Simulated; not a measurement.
System: Al3B2Ru4.

Space group P4/mmm. The cell comes from a database of computed structures, not from a measurement.

```yaml
crystal:
  lattice:
    - [8.48216, 0.00000, 0.00000]
    - [0.00000, 8.48216, 0.00000]
    - [0.00000, 0.00000, 2.93109]
  atoms:
    - { symbol: Al, position: [0.00000, 0.00000, 0.50000] }
    - { symbol: Al, position: [0.50000, 0.50000, 0.50000] }
    - { symbol: Al, position: [0.34619, 0.00000, 0.50000] }
    - { symbol: Al, position: [0.00000, 0.34619, 0.50000] }
    - { symbol: Al, position: [0.00000, 0.65381, 0.50000] }
    - { symbol: Al, position: [0.65381, 0.00000, 0.50000] }
    - { symbol: B, position: [0.30568, 0.30568, 0.50000] }
    - { symbol: B, position: [0.69432, 0.30568, 0.50000] }
    - { symbol: B, position: [0.30568, 0.69432, 0.50000] }
    - { symbol: B, position: [0.69432, 0.69432, 0.50000] }
    - { symbol: Ru, position: [0.82382, 0.82382, 0.00000] }
    - { symbol: Ru, position: [0.17618, 0.82382, 0.00000] }
    - { symbol: Ru, position: [0.82382, 0.17618, 0.00000] }
    - { symbol: Ru, position: [0.17618, 0.17618, 0.00000] }
    - { symbol: Ru, position: [0.75508, 0.50000, 0.00000] }
    - { symbol: Ru, position: [0.50000, 0.75508, 0.00000] }
    - { symbol: Ru, position: [0.50000, 0.24492, 0.00000] }
    - { symbol: Ru, position: [0.24492, 0.50000, 0.00000] }
```

Method: DFT r2SCAN, scalar-relativistic, plane waves, PAW.

Predict the deformation density (crystal less neutral atoms): where will charge gather?

B–Ru (2.14 Å): Δρ is +0.09 e/Å³ at the midpoint, with a peak of 0.11 e/Å³ 0.9 Å from B: bond charge of a polar bond.
Al–B (2.33 Å): Δρ is +0.009 e/Å³ at the midpoint, so little or no bond charge builds up halfway.
Al–Ru (2.54 Å): Δρ is +0.05 e/Å³ at the midpoint.
Al–Al (2.61 Å): Δρ is +0.006 e/Å³ at the midpoint.
Over the whole cell, outside the masked cores, the largest gain, 0.11 e/Å³, lies 0.8 Å from a boron nucleus and 1.4 Å from a ruthenium one, and the largest loss lies at the edge of the masked core of Ru.
In all about 0.23 e an atom is rearranged against the free atoms.
Bader charges: Al +1.86 to +2.29, B −0.40 and Ru −1.81 to −0.75 e. Among metals such charges hang on how the charge between the atoms is shared out.

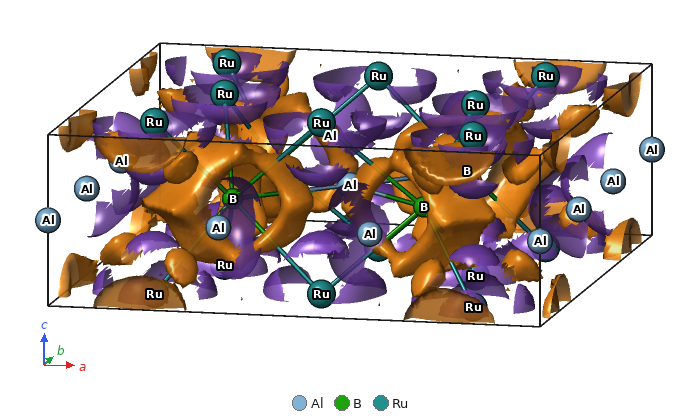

Computed deformation density: orange surfaces at +0.05 and purple ones at −0.05 e/Å³, in the conventional cell seen slightly off an axis (the regions close to the nuclei are left out).

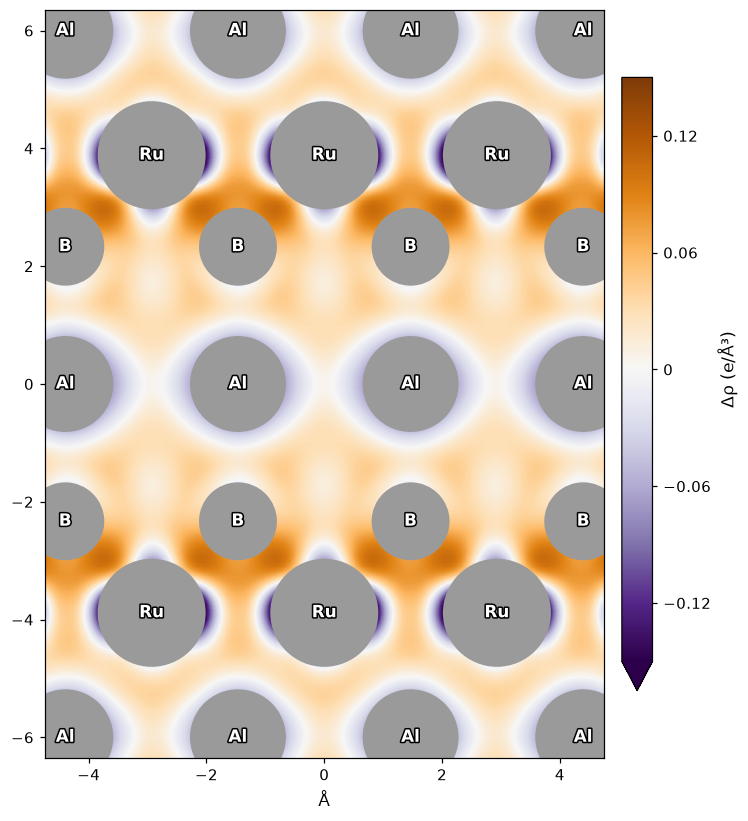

Computed deformation density: a map on the (11̄0) plane of the conventional cell, with grey discs over the atomic cores.

Cores are masked to 0.8 Å (Al), 0.7 Å (B) and 0.9 Å (Ru).

Core electrons are frozen (PAW), so the fields are smoothed inside the atomic spheres.

The run behind this (18 atoms in its input) took 2.1 min on 4 threads of Arm Neoverse N1. The command was `dft run input.yaml --threads 4 --pin off --max-ram 8192MiB --backend cpu --events-out ev --progress --plain --runs-dir out`. The host was shared, and the program was a development build.
